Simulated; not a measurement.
Molecular dynamics of Si2H4O2F (part 1 of 2)

System: Si2H4O2F, multiplicity 2.
Method: UKS BLYP-d3bj/6-31G*.

The geometry comes from this level: PBE0-D4/def2-TZVP. Figures and captions count atoms from 1; the log counts them from 0 in places.

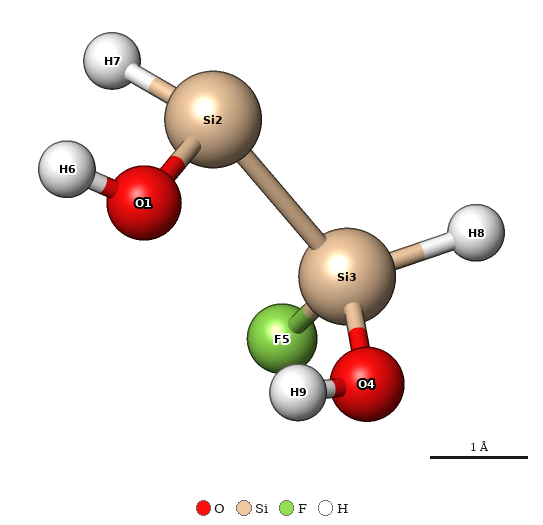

Figure 1. The input geometry (ball-and-stick view, seen at a tilt; atoms are numbered from 1 in the order of the input). Bond lengths as drawn: F–Si 1.60 Å, H–O 0.96 Å, H–Si 1.48 to 1.50 Å, O–Si 1.63 to 1.67 Å and Si–Si 2.35 Å.

**The input**
```yaml
crystal:
  periodic: [false, false, false]
  atoms:
    - {symbol: O, position_ang: [-1.438863, 1.169783, -0.096237]}
    - {symbol: Si, position_ang: [0.216521, 1.338778, 0.007541]}
    - {symbol: Si, position_ang: [0.887158, -0.897855, 0.258860]}
    - {symbol: O, position_ang: [-0.436730, -1.676979, 0.816462]}
    - {symbol: F, position_ang: [1.372959, -1.514415, -1.137393]}
    - {symbol: H, position_ang: [-1.946242, 1.899862, -0.455392]}
    - {symbol: H, position_ang: [0.730561, 2.083458, -1.185637]}
    - {symbol: H, position_ang: [1.988639, -1.144258, 1.212634]}
    - {symbol: H, position_ang: [-1.285402, -1.304573, 0.562063]}
basis:
  gaussian: {orbitals: "6-31G*"}
magnetization: {spin_polarized: true, initial_magnetization: 1}
hamiltonian: {xc: {name: BLYP}, dispersion: d3bj}
md: {timestep: 1 fs, n_steps: 20, ensemble: nve, temperature: 1500, initial_velocities: maxwell_boltzmann, seed: 433}
```

Hardware: 2 CPU threads, shared host.

Launched with:
```bash
dft run in.yaml --threads 2 --pin off --events-out ev --progress --plain --max-ram 20480MiB --backend cpu
```

**Log**
```
Functional definition: BLYP
  name "BLYP"
  cite "Becke, Phys. Rev. A 38, 3098 (1988) doi:10.1103/PhysRevA.38.3098"
  cite "Lee, Yang & Parr, Phys. Rev. B 37, 785 (1988) doi:10.1103/PhysRevB.37.785"
  parameter beta = 0.0042
  parameter a = 0.04918
  parameter b = 0.132
  parameter c = 0.2533
  parameter d = 0.349
  exchange = b88_x(beta = beta)
  correlation = lyp_c(a = a, b = b, c = c, d = d)
986 factors; their error is unknown
mean field evaluation 1: about -22619.4812 eV, gradient 5.9e1 eV
mean field evaluation 2: about -22538.7901 eV, gradient 1.5e2 eV
mean field evaluation 4: about -22630.5655 eV, gradient 1.3e1 eV
mean field evaluation 8: about -22631.1277 eV, gradient 1.7e-1 eV
mean field evaluation 16: about -22631.0435 eV, gradient 1.3e-4 eV
mean field -22631.04354235 eV, -831.6755103091 hartree, gradient 1.2e-5 eV, S^2 0.751501; 0 other end points of the search recorded, 0 dependent functions left out
the calculation of the forces begins
reference -22631.04388158 eV, -831.6755227757 hartree; 29, 28 occupied and 62, 63 virtual orbitals, 986 factors
md step     0: t =     0.00 fs  T =  1500.0 K  F+E_penalty+E_count = -22631.48389955 eV  E_kin = 1.357230 eV  conserved = -22630.12666956 eV  (31 SCF iters)
these checks for a lower state are left out or cut short: starts, cluster_reference, orbital_swaps, neighbouring_geometries, increment
986 factors; their error is unknown
mean field -22630.94244143 eV, -831.6717949188 hartree, gradient 1.4e-5 eV, S^2 0.751471; 0 other end points of the search recorded, 0 dependent functions left out
[... from here on the field's lines of each further geometry are left out, up to the last ...]
md step     1: t =     1.00 fs  T =  1404.3 K  F+E_penalty+E_count = -22631.38222489 eV  E_kin = 1.270684 eV  conserved = -22630.11154105 eV  (32 SCF iters, 3 dispersion substeps)
md step     2: t =     2.00 fs  T =  1277.9 K  F+E_penalty+E_count = -22631.25806021 eV  E_kin = 1.156256 eV  conserved = -22630.10180386 eV  (33 SCF iters, 3 dispersion substeps)
md step     3: t =     3.00 fs  T =  1239.5 K  F+E_penalty+E_count = -22631.23624182 eV  E_kin = 1.121525 eV  conserved = -22630.11471717 eV  (34 SCF iters, 3 dispersion substeps)
md step     4: t =     4.00 fs  T =  1153.1 K  F+E_penalty+E_count = -22631.15582870 eV  E_kin = 1.043387 eV  conserved = -22630.11244149 eV  (33 SCF iters, 3 dispersion substeps)
md step     5: t =     5.00 fs  T =  1011.6 K  F+E_penalty+E_count = -22631.02021495 eV  E_kin = 0.915290 eV  conserved = -22630.10492449 eV  (32 SCF iters, 3 dispersion substeps)
md step     6: t =     6.00 fs  T =   919.9 K  F+E_penalty+E_count = -22630.93386518 eV  E_kin = 0.832338 eV  conserved = -22630.10152688 eV  (33 SCF iters, 3 dispersion substeps)
md step     7: t =     7.00 fs  T =   940.3 K  F+E_penalty+E_count = -22630.95289861 eV  E_kin = 0.850809 eV  conserved = -22630.10208986 eV  (32 SCF iters, 3 dispersion substeps)
md step     8: t =     8.00 fs  T =  1056.9 K  F+E_penalty+E_count = -22631.06543716 eV  E_kin = 0.956349 eV  conserved = -22630.10908814 eV  (32 SCF iters, 3 dispersion substeps)
md step     9: t =     9.00 fs  T =  1156.5 K  F+E_penalty+E_count = -22631.16513399 eV  E_kin = 1.046392 eV  conserved = -22630.11874230 eV  (33 SCF iters, 3 dispersion substeps)
md step    10: t =    10.00 fs  T =  1131.5 K  F+E_penalty+E_count = -22631.13546099 eV  E_kin = 1.023764 eV  conserved = -22630.11169715 eV  (33 SCF iters, 3 dispersion substeps)
md step    11: t =    11.00 fs  T =  1082.1 K  F+E_penalty+E_count = -22631.08464224 eV  E_kin = 0.979141 eV  conserved = -22630.10550083 eV  (32 SCF iters, 3 dispersion substeps)
md step    12: t =    12.00 fs  T =  1066.1 K  F+E_penalty+E_count = -22631.08616335 eV  E_kin = 0.964604 eV  conserved = -22630.12155933 eV  (32 SCF iters, 3 dispersion substeps)
md step    13: t =    13.00 fs  T =   919.8 K  F+E_penalty+E_count = -22630.95006438 eV  E_kin = 0.832268 eV  conserved = -22630.11779638 eV  (33 SCF iters, 3 dispersion substeps)
md step    14: t =    14.00 fs  T =   680.3 K  F+E_penalty+E_count = -22630.71740951 eV  E_kin = 0.615590 eV  conserved = -22630.10181918 eV  (30 SCF iters, 3 dispersion substeps)
md step    15: t =    15.00 fs  T =   568.3 K  F+E_penalty+E_count = -22630.61163792 eV  E_kin = 0.514231 eV  conserved = -22630.09740703 eV  (30 SCF iters, 3 dispersion substeps)
md step    16: t =    16.00 fs  T =   660.7 K  F+E_penalty+E_count = -22630.70349416 eV  E_kin = 0.597789 eV  conserved = -22630.10570532 eV  (29 SCF iters, 3 dispersion substeps)
md step    17: t =    17.00 fs  T =   835.3 K  F+E_penalty+E_count = -22630.87174680 eV  E_kin = 0.755827 eV  conserved = -22630.11591941 eV  (30 SCF iters, 3 dispersion substeps)
md step    18: t =    18.00 fs  T =   910.7 K  F+E_penalty+E_count = -22630.94735438 eV  E_kin = 0.823993 eV  conserved = -22630.12336124 eV  (30 SCF iters, 3 dispersion substeps)
md step    19: t =    19.00 fs  T =   783.9 K  F+E_penalty+E_count = -22630.82419715 eV  E_kin = 0.709325 eV  conserved = -22630.11487180 eV  (33 SCF iters, 3 dispersion substeps)
the calculation of the forces begins
reference -22630.20124660 eV, -831.6445565111 hartree; 29, 28 occupied and 62, 63 virtual orbitals, 986 factors
986 factors; their error is unknown
mean field -22630.20091231 eV, -831.6445442263 hartree, gradient 8.9e-5 eV, S^2 0.751732; 1 other end points of the search recorded, 0 dependent functions left out
the calculation of the forces begins
reference -22630.20124660 eV, -831.6445565111 hartree; 29, 28 occupied and 62, 63 virtual orbitals, 986 factors
md step    20: t =    20.00 fs  T =   598.5 K  F+E_penalty+E_count = -22630.63950020 eV  E_kin = 0.541569 eV  conserved = -22630.09793147 eV  (35 SCF iters, 3 dispersion substeps)
```

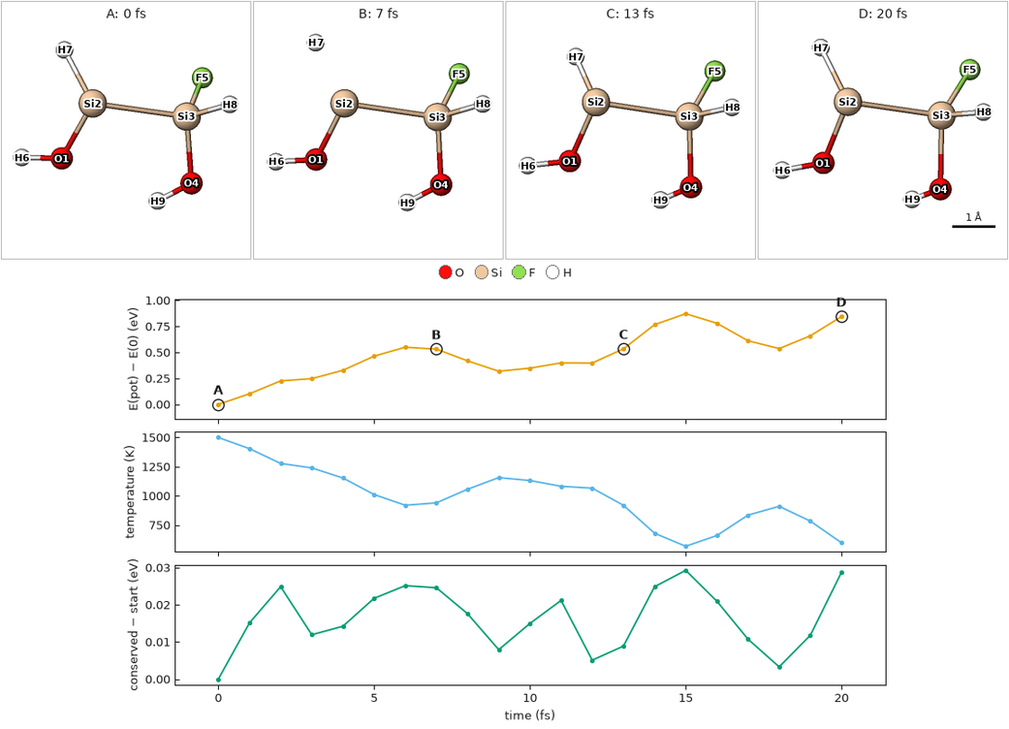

Figure 2. Frames of the molecular dynamics (ball-and-stick, seen at a tilt) above the curves, on which the letters mark them. The trajectory kept here has 21 frames over 20 fs. The temperature starts at 1500 K, ranges from 568 to 1500 K and averages 840 K over the second half. The potential energy ends 0.844 eV above its first value. The conserved quantity stays within 0.029 eV. After an unweighted best fit of the last frame on the first, the root-mean-square displacement is 0.24 Å.

```
Total energy: -22630.63983449 eV, -831.6606743189 hartree
Atom 0 at    -1.482560     1.044803     0.013316 Å, force     0.383298     1.205234     0.214268 eV/Å
Atom 1 at     0.241050     1.422527     0.047462 Å, force    -0.759790    -0.573582    -2.406644 eV/Å
Atom 2 at     0.831784    -0.902444     0.129311 Å, force     0.712288    -1.020519     1.424471 eV/Å
Atom 3 at    -0.609709    -1.517297     0.928608 Å, force     4.783150    -0.870245     0.581909 eV/Å
Atom 4 at     1.626180    -1.650918    -1.192558 Å, force    -1.520784     0.861473     1.312278 eV/Å
Atom 5 at    -2.077601     1.845371    -0.057441 Å, force     0.476156    -0.653119    -0.067755 eV/Å
Atom 6 at     0.621799     1.951136    -1.498045 Å, force    -0.308944    -0.070226     1.549134 eV/Å
Atom 7 at     1.811949    -1.137974     1.277343 Å, force    -0.197636     0.041394    -0.540817 eV/Å
Atom 8 at    -1.342716    -1.307652     0.429941 Å, force    -3.567737     1.079590    -2.066842 eV/Å
Dipole moment:    -0.372980     0.605433    -0.052664 e Å
```

**Trajectory as extended XYZ (Å, eV, eV/Å), 21 frames, from step=0 to step=20**
```
9
Properties=species:S:1:pos:R:3:forces:R:3 step=0 time_fs=0.0 energy=-22631.48390 temperature=1500.0
O    -1.4389    1.1698   -0.0962   -0.6159  -0.9018   0.2869
Si    0.2165    1.3388    0.0075    0.9519   0.2424   0.3713
Si    0.8872   -0.8979    0.2589    0.3505   0.7628   0.2945
O    -0.4367   -1.6770    0.8165   -0.1371  -0.8853   0.7313
F     1.3730   -1.5144   -1.1374    0.3792  -0.4101  -1.0103
H    -1.9462    1.8999   -0.4554   -0.4702   0.7022  -0.3449
H     0.7306    2.0835   -1.1856    0.1326   0.1138  -0.2636
H     1.9886   -1.1443    1.2126    0.1494  -0.0033   0.1989
H    -1.2854   -1.3046    0.5621   -0.7404   0.3793  -0.2640
9
Properties=species:S:1:pos:R:3:forces:R:3 step=1 time_fs=1.0 energy=-22631.38223 temperature=1404.3
O    -1.4371    1.1624   -0.0912   -1.1646  -0.1834  -0.0387
Si    0.2155    1.3419    0.0133    1.3154   0.7878  -0.6033
Si    0.8790   -0.8972    0.2539    0.8433   0.5195   0.1190
O    -0.4442   -1.6646    0.8216    2.2552  -1.8686   1.4618
F     1.3895   -1.5236   -1.1431    0.1568  -0.2333  -0.6562
H    -1.9610    1.9130   -0.4362    0.0510  -0.0194   0.0046
H     0.7442    2.0922   -1.2703   -0.2220  -0.3885   0.6400
H     1.9959   -1.1532    1.2060   -0.0458   0.0586   0.1019
H    -1.2566   -1.3312    0.5590   -3.1893   1.3272  -1.0291
9
Properties=species:S:1:pos:R:3:forces:R:3 step=2 time_fs=2.0 energy=-22631.25806 temperature=1277.9
O    -1.4359    1.1549   -0.0862   -1.6221   0.4452  -0.2810
Si    0.2148    1.3454    0.0188    1.5066   1.0873  -1.2549
Si    0.8712   -0.8963    0.2489    1.3095   0.2994  -0.0659
O    -0.4503   -1.6533    0.8277    2.6787  -2.0144   1.6731
F     1.4061   -1.5328   -1.1492   -0.0636  -0.0564  -0.3174
H    -1.9752    1.9260   -0.4170    0.5068  -0.6495   0.2685
H     0.7558    2.0971   -1.3488   -0.4275  -0.6523   1.2221
H     2.0027   -1.1616    1.2002   -0.2288   0.1171   0.0124
H    -1.2583   -1.3451    0.5461   -3.6595   1.4237  -1.2570
9
Properties=species:S:1:pos:R:3:forces:R:3 step=3 time_fs=3.0 energy=-22631.23624 temperature=1239.5
O    -1.4358    1.1477   -0.0813   -1.8187   0.7701  -0.3632
Si    0.2147    1.3492    0.0240    1.5651   1.2026  -1.6533
Si    0.8638   -0.8953    0.2439    1.7157   0.1209  -0.2711
O    -0.4548   -1.6433    0.8348    0.5195  -1.2810   1.0011
F     1.4227   -1.5421   -1.1555   -0.2740   0.1148  -0.0064
H    -1.9846    1.9327   -0.3953    0.7307  -0.9666   0.3684
H     0.7632    2.0959   -1.4157   -0.5288  -0.7521   1.5529
H     2.0073   -1.1688    1.1947   -0.3729   0.1639  -0.0509
H    -1.2950   -1.3454    0.5211   -1.5365   0.6272  -0.5775
9
Properties=species:S:1:pos:R:3:forces:R:3 step=4 time_fs=4.0 energy=-22631.15583 temperature=1153.1
O    -1.4368    1.1409   -0.0766   -1.7015   0.7381  -0.2886
Si    0.2152    1.3534    0.0285    1.5249   1.1935  -1.8902
Si    0.8569   -0.8943    0.2388    2.0280  -0.0278  -0.4807
O    -0.4590   -1.6340    0.8424   -1.8544  -0.5778   0.1464
F     1.4391   -1.5514   -1.1617   -0.4720   0.2743   0.2726
H    -1.9870    1.9302   -0.3700    0.6755  -0.9091   0.3086
H     0.7656    2.0874   -1.4676   -0.5680  -0.7579   1.7237
H     2.0084   -1.1745    1.1886   -0.4644   0.1942  -0.0784
H    -1.3465   -1.3397    0.4907    0.8318  -0.1276   0.2866
9
Properties=species:S:1:pos:R:3:forces:R:3 step=5 time_fs=5.0 energy=-22631.02022 temperature=1011.6
O    -1.4388    1.1346   -0.0722   -1.2760   0.3560  -0.0874
Si    0.2161    1.3580    0.0324    1.4158   1.1060  -2.0446
Si    0.8508   -0.8933    0.2336    2.2256  -0.1643  -0.6678
O    -0.4643   -1.6251    0.8502   -3.1971  -0.2258  -0.4384
F     1.4553   -1.5605   -1.1678   -0.6564   0.4175   0.5185
H    -1.9829    1.9190   -0.3417    0.3471  -0.4812   0.1220
H     0.7626    2.0717   -1.5031   -0.5757  -0.7185   1.8116
H     2.0050   -1.1784    1.1818   -0.4974   0.2067  -0.0679
H    -1.3900   -1.3352    0.4629    2.2141  -0.4965   0.8540
```

Timing: the run behind this (9 atoms in its input) took 42 s of wall time on 2 threads of AMD EPYC 7R13. The machine was shared, and the program was a development build.
